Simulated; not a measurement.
**SiC (F-43m): C_i (4-fold void), q = 0**

Wanted: the geometry of C_i (4-fold void) at charge 0 in SiC (F-43m), and the states that it brings. We take a cell of 54 host atoms with 1 C put in.

Program: an electronic-structure code. Level of theory: plane-wave PAW DFT, r2SCAN; relaxation and single points of a defect supercell. Results are calculated unless marked as measured.

**1. The starting structure**

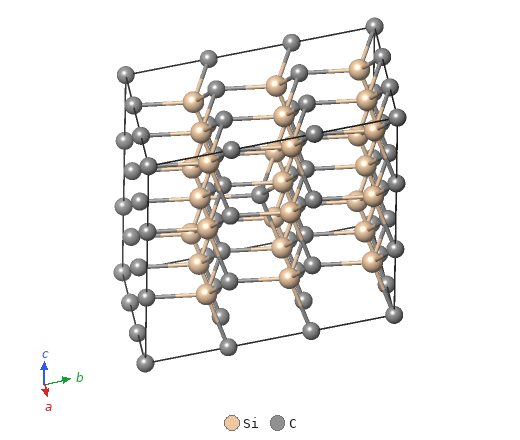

The cell as given, slightly off an axis (silicon light orange, carbon grey). Bonds to atoms that aren't drawn are left out. Some periodic images of atoms are drawn too.

The cell holds 55 atoms: 27 Si and 28 C. Cell: a = 9.242 Å, b = 9.242 Å, c = 9.242 Å, α = 60.0°, β = 60.0°, γ = 60.0°. It derives from SiC (space group F-43m). Nearest the centre at fractional (0.250, 0.917, 0.250): C55 at 0.00 Å, Si21 at 1.89 Å, Si3 at 1.89 Å, Si19 at 1.89 Å, Si33 at 1.89 Å, C4 at 2.18 Å, C20 at 2.18 Å, C2 at 2.18 Å.

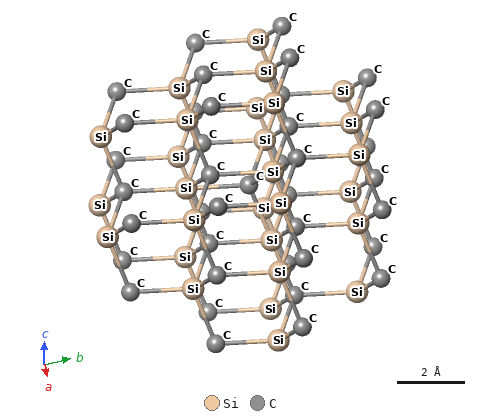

The atoms within 5 Å of the centre.

Screening for the image-charge correction: ε∞ = 7.01, ε0 = 10.34, computed on the host (DFPT, PBEsol, on the LDA cell), and a cell off the functional's own equilibrium shifts the ionic part.

The cell's shortest repeat is 9.2 Å.

**2. Relaxing the atoms, r2SCAN**

Random displacements of about 0.05 Å break the site symmetry at the start, so that the relaxation can reach a distorted minimum if there is one. Forces are taken on a 2×2×2 shifted mesh.

q0.relax/input.yaml

```yaml
crystal:
  lattice:
    - [0.0, 6.53484224, 6.53484224]
    - [6.53484224, 0.0, 6.53484224]
    - [6.53484224, 6.53484224, 0.0]
  atoms:
    - { symbol: Si, position: [0.0, 0.0, 0.0] }
    - { symbol: C, position: [0.08333333, 0.08333333, 0.08333333] }
    - { symbol: Si, position: [0.0, 0.0, 0.33333333] }
    - { symbol: C, position: [0.08333333, 0.08333333, 0.41666667] }
    - { symbol: Si, position: [0.0, 0.0, 0.66666667] }
    - { symbol: C, position: [0.08333333, 0.08333333, 0.75] }
    - { symbol: Si, position: [0.0, 0.33333333, 0.0] }
    - { symbol: C, position: [0.08333333, 0.41666667, 0.08333333] }
    - { symbol: Si, position: [0.0, 0.33333333, 0.33333333] }
    - { symbol: C, position: [0.08333333, 0.41666667, 0.41666667] }
    - { symbol: Si, position: [0.0, 0.33333333, 0.66666667] }
    - { symbol: C, position: [0.08333333, 0.41666667, 0.75] }
    - { symbol: Si, position: [0.0, 0.66666667, 0.0] }
    - { symbol: C, position: [0.08333333, 0.75, 0.08333333] }
    - { symbol: Si, position: [0.0, 0.66666667, 0.33333333] }
    - { symbol: C, position: [0.08333333, 0.75, 0.41666667] }
    - { symbol: Si, position: [0.0, 0.66666667, 0.66666667] }
    - { symbol: C, position: [0.08333333, 0.75, 0.75] }
    - { symbol: Si, position: [0.33333333, 0.0, 0.0] }
    - { symbol: C, position: [0.41666667, 0.08333333, 0.08333333] }
    - { symbol: Si, position: [0.33333333, 0.0, 0.33333333] }
    - { symbol: C, position: [0.41666667, 0.08333333, 0.41666667] }
    - { symbol: Si, position: [0.33333333, 0.0, 0.66666667] }
    - { symbol: C, position: [0.41666667, 0.08333333, 0.75] }
    - { symbol: Si, position: [0.33333333, 0.33333333, 0.0] }
    - { symbol: C, position: [0.41666667, 0.41666667, 0.08333333] }
    - { symbol: Si, position: [0.33333333, 0.33333333, 0.33333333] }
    - { symbol: C, position: [0.41666667, 0.41666667, 0.41666667] }
    - { symbol: Si, position: [0.33333333, 0.33333333, 0.66666667] }
    - { symbol: C, position: [0.41666667, 0.41666667, 0.75] }
    - { symbol: Si, position: [0.33333333, 0.66666667, 0.0] }
    - { symbol: C, position: [0.41666667, 0.75, 0.08333333] }
    - { symbol: Si, position: [0.33333333, 0.66666667, 0.33333333] }
    - { symbol: C, position: [0.41666667, 0.75, 0.41666667] }
    - { symbol: Si, position: [0.33333333, 0.66666667, 0.66666667] }
    - { symbol: C, position: [0.41666667, 0.75, 0.75] }
    - { symbol: Si, position: [0.66666667, 0.0, 0.0] }
    - { symbol: C, position: [0.75, 0.08333333, 0.08333333] }
    - { symbol: Si, position: [0.66666667, 0.0, 0.33333333] }
    - { symbol: C, position: [0.75, 0.08333333, 0.41666667] }
    - { symbol: Si, position: [0.66666667, 0.0, 0.66666667] }
    - { symbol: C, position: [0.75, 0.08333333, 0.75] }
    - { symbol: Si, position: [0.66666667, 0.33333333, 0.0] }
    - { symbol: C, position: [0.75, 0.41666667, 0.08333333] }
    - { symbol: Si, position: [0.66666667, 0.33333333, 0.33333333] }
    - { symbol: C, position: [0.75, 0.41666667, 0.41666667] }
    - { symbol: Si, position: [0.66666667, 0.33333333, 0.66666667] }
    - { symbol: C, position: [0.75, 0.41666667, 0.75] }
    - { symbol: Si, position: [0.66666667, 0.66666667, 0.0] }
    - { symbol: C, position: [0.75, 0.75, 0.08333333] }
    - { symbol: Si, position: [0.66666667, 0.66666667, 0.33333333] }
    - { symbol: C, position: [0.75, 0.75, 0.41666667] }
    - { symbol: Si, position: [0.66666667, 0.66666667, 0.66666667] }
    - { symbol: C, position: [0.75, 0.75, 0.75] }
    - { symbol: C, position: [0.25, 0.916667, 0.25] }
  host:
    repeats: [3, 3, 3]
    atoms:
      - { symbol: Si, position: [0.0, 0.0, 0.0] }
      - { symbol: C, position: [0.25, 0.25, 0.25] }
basis:
  ecutwfc: 500
  xc_grid: 2
hamiltonian:
  xc: r2scan
kpoints:
  mp_grid: { grid: [2, 2, 2], shift: [0.5, 0.5, 0.5] }
scf:
  occupations: { method: fixed }
  max_iter: 80
output:
  forces: true
  charged_corrections:
    epsilon: 7.01
    static_epsilon: 10.34
    defect_position: [0.25, 0.916667, 0.25]
relax:
  f_tol: 0.02
  max_steps: 80
  random_displacement: { amplitude: 0.05, seed: 3597 }
checkpoint:
  write: "../q0.relax.run"
  compress: false
  write_wavefunctions: true
  write_every: 100000
```

Launch:

```
$ dft run input.yaml --threads 4 --pin off --max-ram 7536MiB --backend cpu --events-out ev --progress --plain --runs-dir out
```

Numbers of over 12 decimals in the logs are rounded to 6 here.

The log of the run:

```text
[... repeated set-up lines and file paths are left out, and long positions are rounded to six places ...]
Engine: dft, aarch64-unknown-linux-gnu
Pseudopotentials: kind: paw
Pseudopotential: Si, paw, valence charge 4, recommended cutoff 500 eV (meta_gga), Si.paw
Pseudopotential: C, paw, valence charge 4, recommended cutoff 500 eV (meta_gga), C.paw
Functional definition: r2SCAN
  parameter k0 = 0.174
  parameter k1 = 0.065
  parameter a1 = 4.9479
  exchange = r2scan_x(k0 = k0, k1 = k1, a1 = a1)
  correlation = r2scan_c
Crystal: 55 atoms, lattice volume = 558.130 Å³
Basis set: ecut = 500 eV, 14163 PW (Γ), exchange–correlation on 144×144×144 points (8 copies of the dense FFT grid, shifted against one another)
Bands: 165, of which v1, the nominal top of the filled ones, is band 110 counted from 1 (109 counted from 0)
Symmetry: 1 space group operations
k-points: 4 of 8 (time reversal used)
Non-local potential: Si, projectors of the file, l = 0: 2, l = 1: 2, l = 2: 2
Non-local potential: C, projectors of the file, l = 0: 2, l = 1: 2, l = 2: 1
PAW form: soft (Blöchl's): semilocal exchange-correlation on the pseudo side does not see the compensation charge
PAW frozen core: Si, regenerated for the run's functional (the file was generated under x = pbe(κ = 0.804, μ = 0.219515), c = pbe(β = 0.066725))
PAW frozen core: C, regenerated for the run's functional (the file was generated under x = pbe(κ = 0.804, μ = 0.219515), c = pbe(β = 0.066725))
PAW one-centre angular grid: Si, 302 points (default); XC on 160 Gauss nodes
PAW one-centre angular grid: C, 302 points (default); XC on 239 of its mesh's 2573 points in the sphere
Initial density: superposition of atomic densities (neutral atoms: chi_scale 0, normalization atom), corrected by the library's trained network
Initial wavefunctions: pseudopotential atomic-orbital guess
Functional: x = r2scan, c = r2scan; τ floored in thin density (d = 2e-4 eV/Å³)
SCF iter   1: F=—  HF=-24303.820371 eV  |F-HF|=—  |Δ(HF+E_count)|=         —  Δρ=7.14e-3  dr2=3.30e-1  dr2_τ=5.31e0  ethr=1.77e-3  ⟨swp⟩=5.0  Hψ=2338  notcnv=0  defer=212
preconditioner: auto → Resta (q_TF=auto, 2.336 Å⁻¹)  ε∞=4.3  [insulator: Δε(μ)=0.040 eV  Ē_g=12.773 eV  n_scr=112 (ndim 8)  ℏωp=23.3 eV  f_vac=0.000  ε∞_Penn≈4.3]
SCF iter   2: F=—  HF=-24305.027501 eV  |F-HF|=—  |Δ(HF+E_count)|=    1.21e0  Δρ=4.80e-3  dr2=9.14e-2  dr2_τ=4.04e-3  ethr=1.50e-4  ⟨swp⟩=3.0  Hψ=1148  notcnv=0  defer=212
SCF iter   3: F=—  HF=-24305.019463 eV  |F-HF|=—  |Δ(HF+E_count)|=   8.04e-3  Δρ=1.84e-3  dr2=1.62e-2  dr2_τ=1.39e-3  ethr=4.15e-5  ⟨swp⟩=3.0  Hψ=916  notcnv=0  defer=212
SCF iter   4: F=—  HF=-24305.018042 eV  |F-HF|=—  |Δ(HF+E_count)|=   1.42e-3  Δρ=5.59e-4  dr2=2.43e-3  dr2_τ=2.02e-4  ethr=7.37e-6  ⟨swp⟩=3.0  Hψ=758  notcnv=0  defer=212
SCF iter   5: F=—  HF=-24305.017617 eV  |F-HF|=—  |Δ(HF+E_count)|=   4.24e-4  Δρ=2.24e-4  dr2=3.87e-4  dr2_τ=3.67e-5  ethr=1.10e-6  ⟨swp⟩=2.8  Hψ=1054  notcnv=0  defer=212
SCF iter   6: F=—  HF=-24305.017596 eV  |F-HF|=—  |Δ(HF+E_count)|=   2.09e-5  Δρ=6.29e-5  dr2=2.42e-5  dr2_τ=1.92e-6  ethr=1.76e-7  ⟨swp⟩=2.8  Hψ=835  notcnv=0  defer=211
SCF iter   7: F=-24305.017603 eV  HF=-24305.017603 eV  |F-HF|=6.18e-7  |Δ(HF+E_count)|=   6.27e-6  Δρ=2.27e-5  dr2=3.00e-6  dr2_τ=2.65e-7  ethr=4.55e-9  ⟨swp⟩=4.0  Hψ=1871  notcnv=0
SCF 1 converged in 7 iterations: F = -24305.017603 eV  dr2 = 3.00e-6
  greatest PAW one-centre occupation: 0.785 electrons in one spin orbital (limit 2), on the C atom at site 54 (counted from 0), in its partial waves of l = 0
relax step   1: F+E_penalty+E_count = -24305.01760313 eV  Δ(F+E_penalty+E_count) = +0.000e0 eV  max|allowed force component| = 2.875e0 eV/Å  Δτ_max = 0.0000 Å  (7 SCF iters, dr2 threshold 1.00e-5 eV, accepted)
[... the SCF cycles and remarks between the steps are left out from here to the last step ...]
relax step   2: F+E_penalty+E_count = -24306.76960000 eV  Δ(F+E_penalty+E_count) = -1.752e0 eV  max|allowed force component| = 2.190e0 eV/Å  Δτ_max = 0.0892 Å  (6 SCF iters, dr2 threshold 1.00e-4 eV, accepted)
relax step   3: F+E_penalty+E_count = -24307.23316053 eV  Δ(F+E_penalty+E_count) = -4.636e-1 eV  max|allowed force component| = 1.557e0 eV/Å  Δτ_max = 0.2000 Å  (7 SCF iters, dr2 threshold 1.00e-4 eV, accepted)
relax step   4: F+E_penalty+E_count = -24307.92597299 eV  Δ(F+E_penalty+E_count) = -6.928e-1 eV  max|allowed force component| = 1.153e0 eV/Å  Δτ_max = 0.1033 Å  (6 SCF iters, dr2 threshold 1.00e-4 eV, accepted)
relax step   5: F+E_penalty+E_count = -24307.87250583 eV  Δ(F+E_penalty+E_count) = +5.347e-2 eV  max|allowed force component| = 1.607e0 eV/Å  Δτ_max = 0.2000 Å  (6 SCF iters, dr2 threshold 1.00e-4 eV, rejected (line search))
relax step   6: F+E_penalty+E_count = -24308.25581008 eV  Δ(F+E_penalty+E_count) = -3.298e-1 eV  max|allowed force component| = 4.515e-1 eV/Å  Δτ_max = 0.0979 Å  (7 SCF iters, accepted)
relax step   7: F+E_penalty+E_count = -24308.27273447 eV  Δ(F+E_penalty+E_count) = -1.692e-2 eV  max|allowed force component| = 6.583e-1 eV/Å  Δτ_max = 0.0188 Å  (4 SCF iters, dr2 threshold 3.13e-5 eV, accepted)
relax step   8: F+E_penalty+E_count = -24308.41061638 eV  Δ(F+E_penalty+E_count) = -1.379e-1 eV  max|allowed force component| = 1.856e0 eV/Å  Δτ_max = 0.1463 Å  (5 SCF iters, dr2 threshold 6.65e-5 eV, accepted)
relax step   9: F+E_penalty+E_count = -24308.64762652 eV  Δ(F+E_penalty+E_count) = -2.370e-1 eV  max|allowed force component| = 1.164e0 eV/Å  Δτ_max = 0.1796 Å  (5 SCF iters, dr2 threshold 1.00e-4 eV, accepted)
relax step  10: F+E_penalty+E_count = -24308.88538636 eV  Δ(F+E_penalty+E_count) = -2.378e-1 eV  max|allowed force component| = 2.948e0 eV/Å  Δτ_max = 0.1611 Å  (5 SCF iters, dr2 threshold 1.00e-4 eV, accepted)
relax step  11: F+E_penalty+E_count = -24309.34140074 eV  Δ(F+E_penalty+E_count) = -4.560e-1 eV  max|allowed force component| = 1.588e0 eV/Å  Δτ_max = 0.2000 Å  (6 SCF iters, dr2 threshold 1.00e-4 eV, accepted)
relax step  12: F+E_penalty+E_count = -24309.65960829 eV  Δ(F+E_penalty+E_count) = -3.182e-1 eV  max|allowed force component| = 1.453e0 eV/Å  Δτ_max = 0.2000 Å  (6 SCF iters, dr2 threshold 1.00e-4 eV, accepted)
relax step  13: F+E_penalty+E_count = -24309.74525352 eV  Δ(F+E_penalty+E_count) = -8.565e-2 eV  max|allowed force component| = 1.156e0 eV/Å  Δτ_max = 0.1946 Å  (6 SCF iters, dr2 threshold 1.00e-4 eV, accepted)
relax step  14: F+E_penalty+E_count = -24309.86393532 eV  Δ(F+E_penalty+E_count) = -1.187e-1 eV  max|allowed force component| = 6.601e-1 eV/Å  Δτ_max = 0.2000 Å  (6 SCF iters, dr2 threshold 1.00e-4 eV, accepted)
[...]
relax step  17: F+E_penalty+E_count = -24309.97431874 eV  Δ(F+E_penalty+E_count) = -1.058e-2 eV  max|allowed force component| = 1.689e-1 eV/Å  Δτ_max = 0.0296 Å  (5 SCF iters, dr2 threshold 4.97e-6 eV, accepted)
relax step  18: F+E_penalty+E_count = -24309.98171406 eV  Δ(F+E_penalty+E_count) = -7.395e-3 eV  max|allowed force component| = 1.530e-1 eV/Å  Δτ_max = 0.0277 Å  (5 SCF iters, dr2 threshold 4.03e-6 eV, accepted)
relax step  19: F+E_penalty+E_count = -24310.00928565 eV  Δ(F+E_penalty+E_count) = -2.757e-2 eV  max|allowed force component| = 3.730e-1 eV/Å  Δτ_max = 0.0960 Å  (5 SCF iters, dr2 threshold 1.90e-5 eV, accepted)
relax step  20: F+E_penalty+E_count = -24310.00845262 eV  Δ(F+E_penalty+E_count) = +8.330e-4 eV  max|allowed force component| = 1.028e0 eV/Å  Δτ_max = 0.1949 Å  (6 SCF iters, dr2 threshold 1.00e-4 eV, rejected (line search))
relax step  21: F+E_penalty+E_count = -24310.11048149 eV  Δ(F+E_penalty+E_count) = -1.012e-1 eV  max|allowed force component| = 6.136e-1 eV/Å  Δτ_max = 0.0948 Å  (7 SCF iters, accepted)
relax step  22: F+E_penalty+E_count = -24310.25712182 eV  Δ(F+E_penalty+E_count) = -1.466e-1 eV  max|allowed force component| = 5.643e-1 eV/Å  Δτ_max = 0.0955 Å  (5 SCF iters, dr2 threshold 1.00e-4 eV, accepted)
relax step  23: F+E_penalty+E_count = -24310.36551572 eV  Δ(F+E_penalty+E_count) = -1.084e-1 eV  max|allowed force component| = 2.215e0 eV/Å  Δτ_max = 0.1500 Å  (5 SCF iters, dr2 threshold 1.00e-4 eV, accepted)
relax step  24: F+E_penalty+E_count = -24310.53753409 eV  Δ(F+E_penalty+E_count) = -1.720e-1 eV  max|allowed force component| = 9.948e-1 eV/Å  Δτ_max = 0.0875 Å  (5 SCF iters, dr2 threshold 1.00e-4 eV, accepted)
relax step  25: F+E_penalty+E_count = -24310.57022778 eV  Δ(F+E_penalty+E_count) = -3.269e-2 eV  max|allowed force component| = 7.309e-1 eV/Å  Δτ_max = 0.2000 Å  (6 SCF iters, dr2 threshold 1.00e-4 eV, accepted)
relax step  26: F+E_penalty+E_count = -24310.60683505 eV  Δ(F+E_penalty+E_count) = -3.661e-2 eV  max|allowed force component| = 2.428e-1 eV/Å  Δτ_max = 0.0949 Å  (5 SCF iters, dr2 threshold 1.00e-4 eV, accepted)
relax step  27: F+E_penalty+E_count = -24310.62298786 eV  Δ(F+E_penalty+E_count) = -1.615e-2 eV  max|allowed force component| = 5.397e-2 eV/Å  Δτ_max = 0.0152 Å  (5 SCF iters, dr2 threshold 6.50e-6 eV, accepted)
relax step  28: F+E_penalty+E_count = -24310.61981654 eV  Δ(F+E_penalty+E_count) = +3.171e-3 eV  max|allowed force component| = 1.827e-1 eV/Å  Δτ_max = 0.0197 Å  (6 SCF iters, rejected (line search))
SCF iter   1: F=—  HF=-24310.624705 eV  |F-HF|=—  |Δ(HF+E_count)|=         —  Δρ=1.43e-3  dr2=8.69e-3  dr2_τ=6.46e-3  ethr=4.83e-5  ⟨swp⟩=5.5  Hψ=1318  notcnv=0  defer=212
SCF iter   2: F=—  HF=-24310.623957 eV  |F-HF|=—  |Δ(HF+E_count)|=   7.48e-4  Δρ=7.17e-4  dr2=1.96e-3  dr2_τ=2.91e-5  ethr=3.95e-6  ⟨swp⟩=2.0  Hψ=1139  notcnv=0  defer=212
SCF iter   3: F=—  HF=-24310.623730 eV  |F-HF|=—  |Δ(HF+E_count)|=   2.27e-4  Δρ=1.05e-4  dr2=3.91e-5  dr2_τ=7.97e-6  ethr=8.93e-7  ⟨swp⟩=2.0  Hψ=912  notcnv=0  defer=212
SCF iter   4: F=—  HF=-24310.623499 eV  |F-HF|=—  |Δ(HF+E_count)|=   2.32e-4  Δρ=3.58e-5  dr2=4.54e-6  dr2_τ=4.04e-7  ethr=1.78e-8  ⟨swp⟩=2.0  Hψ=905  notcnv=0  defer=195
SCF iter   5: F=—  HF=-24310.623501 eV  |F-HF|=—  |Δ(HF+E_count)|=   2.28e-6  Δρ=7.20e-6  dr2=3.09e-7  dr2_τ=4.38e-8  ethr=2.06e-9  ⟨swp⟩=2.0  Hψ=905  notcnv=0  defer=195
SCF iter   6: F=-24310.623501 eV  HF=-24310.623501 eV  |F-HF|=4.33e-9  |Δ(HF+E_count)|=   5.70e-8  Δρ=1.90e-6  dr2=2.10e-8  dr2_τ=2.44e-9  ethr=4.55e-11  ⟨swp⟩=5.0  Hψ=2168  notcnv=0
SCF 29 converged in 6 iterations: F = -24310.623501 eV  dr2 = 2.10e-8
relax step  29: F+E_penalty+E_count = -24310.62350086 eV  Δ(F+E_penalty+E_count) = -5.130e-4 eV  max|allowed force component| = 1.612e-2 eV/Å  Δτ_max = 0.0052 Å  (6 SCF iters, accepted)
NSCF: frozen V_eff on 4 k-points
the band table was solved once a step of the walk had ended and its energy, with any forces and stress, was formed, with the checks that follow a solve (3769 applications of the Hamiltonian). They found nothing against the state; [...]
iter 1 solved again at ethr=9.57e-12 eV; its pass at ethr=3.10e-3 eV (dr2=2.10e-8 eV) is discarded
SCF iter   1: F=—  HF=-24310.623501 eV  |F-HF|=—  |Δ(HF+E_count)|=         —  Δρ=1.90e-6  dr2=2.10e-8  dr2_τ=2.44e-9  ethr=9.57e-12  ⟨swp⟩=1.0  Hψ=1836  notcnv=0
SCF iter   2: F=-24310.623501 eV  HF=-24310.623501 eV  |F-HF|=2.91e-9  |Δ(HF+E_count)|=   2.29e-9  Δρ=9.28e-7  dr2=2.89e-9  dr2_τ=3.57e-10  ethr=9.54e-12  ⟨swp⟩=4.0  Hψ=1574  notcnv=0
SCF 30 converged in 2 iterations: F = -24310.623501 eV  dr2 = 2.89e-9
NSCF: frozen V_eff on 4 k-points
the band table was solved once a step of the walk had ended and its energy, with any forces and stress, was formed, with the checks that follow a solve (2370 applications of the Hamiltonian). They found nothing against the state; [...]
SCF converged after 2 iterations
Free energy (F): -24310.623501 eV
Harris-Foulkes:  -24310.623501 eV  (|F-HF|=2.91e-9)
Internal energy: -24310.623501 eV  (E = F + TS)
E sigma→0 (E₀):  -24310.623501 eV
Fermi energy:    10.976102 eV
--- Per-component energies (eV) ---
  E_band       = 720.493051
  E_kinetic    = 3786.014238
  E_local      = -2927.356030  (includes V_loc(G=0)·N_el)
  E_nonlocal   = 1393.551926
  E_hartree    = 923.261943
  E_xc         = -2790.478678
  E_vxc        = -3278.138563  (∫ρ·V_xc dr)
  E_paw        = -16849.918493  (= ΣΔE_a)
  E_vpaw       = -254.716245  (= ΣTr[D̂ρ^β])
  E_aug_tail   = 0.000228  (compensation charges beyond the density's cutoff)
  E_vtau       = 154.613617  (kinetic-family band-sum trace: ∫τ·v_τ [+ j·A + Jᵃ·Aᵃ] dr)
  E_ewald      = -7842.941281
  E_core_change = -2.757355  (= ΣΔE_core)
  E_smearing   = -0.000000  (= −TS)
  E_closure    = -0.000000  (closes the sum)
  Σ components = -24310.623501   (vs F -24310.623501, Δ=0.00e0)
--- Forces (eV/Å), atoms counted from 1 ---
  atom   1  Si     0.00158149    -0.00953038     0.00228064
  atom   2  C     -0.00578997     0.01070832     0.00068519
  atom   3  Si    -0.00376464     0.00253100     0.00691481
  atom   4  C      0.00658922     0.00532974     0.00190093
  [... 11 atoms left out ...]
  atom  16  C     -0.00353590     0.00271850    -0.01198848
  [... 2 atoms left out ...]
  atom  19  Si     0.00082163    -0.00919777    -0.00357791
  atom  20  C      0.00053288     0.00390410    -0.01103606
  atom  21  Si     0.01235605     0.01203495    -0.00174531
  [... 11 atoms left out ...]
  atom  33  Si     0.00240683     0.00903269    -0.01288128
  atom  34  C     -0.00748406    -0.00542331     0.00452841
  [... 20 atoms left out ...]
  atom  55  C      0.00558704    -0.00366114    -0.00108602
  max |Σ_I F_I| component: 4.36e-3 eV/Å
--- Band table (eV) ---
  k-point 0: bands = ["-7.3151", "-6.2596", "-5.4351", "-4.9381", [... 157 left out ...] "18.3633", "18.3991", "18.5770", "18.6373"]
  k-point 1: bands = ["-7.2422", "-6.1656", "-5.7198", "-5.3866", [... 157 left out ...] "18.1623", "18.2456", "18.3229", "18.3863"]
  [... further k-points left out ...]
--- Relaxed structure (29 steps of the walk, 26 accepted, 0 SCFs on fresh bases) ---
  F+E_penalty+E_count = -24310.62350086 eV   max|allowed force component| = 1.612e-2 eV/Å
  atoms:
    - { symbol: Si, position: [-0.001529, 0.000934, -0.008009] }
    - { symbol: C, position: [0.103304, 0.104986, 0.022179] }
    - { symbol: Si, position: [-0.017803, -0.021338, 0.393968] }
    - { symbol: C, position: [0.082701, 0.083826, 0.432062] }
    [... 11 atoms left out ...]
    - { symbol: C, position: [0.082768, 0.735121, 0.432472] }
    [... 2 atoms left out ...]
    - { symbol: Si, position: [0.345956, -0.003923, -0.003878] }
    - { symbol: C, position: [0.422351, 0.085083, 0.081439] }
    - { symbol: Si, position: [0.333621, -0.000363, 0.332768] }
    [... 11 atoms left out ...]
    - { symbol: Si, position: [0.333611, 0.668013, 0.332813] }
    - { symbol: C, position: [0.416482, 0.750204, 0.417278] }
    [... 20 atoms left out ...]
    - { symbol: C, position: [0.127841, 1.011435, 0.182572] }
```

The job ended after 9.5 min (4 threads of Arm Neoverse V1, shared host; peak memory 2.8 GiB).

[end of part 1 of 2]

[Logs are printed without paths, hosts, clocks, repeated set-up lines and the standing remarks that a program may print on its own settings, such as how far it seeks lower states.]

[Hosts, paths, dates, database ids (printed as entryN), source tags and the programs' standing remarks are cut or masked in the printed files.]

[A defect's name tells the site on which it was built; relaxed atoms can leave that site.]

[For some hosts the program warned that the k-mesh of the response run may be too coarse for force constants and the static dielectric constant; such warnings are not shown here.]
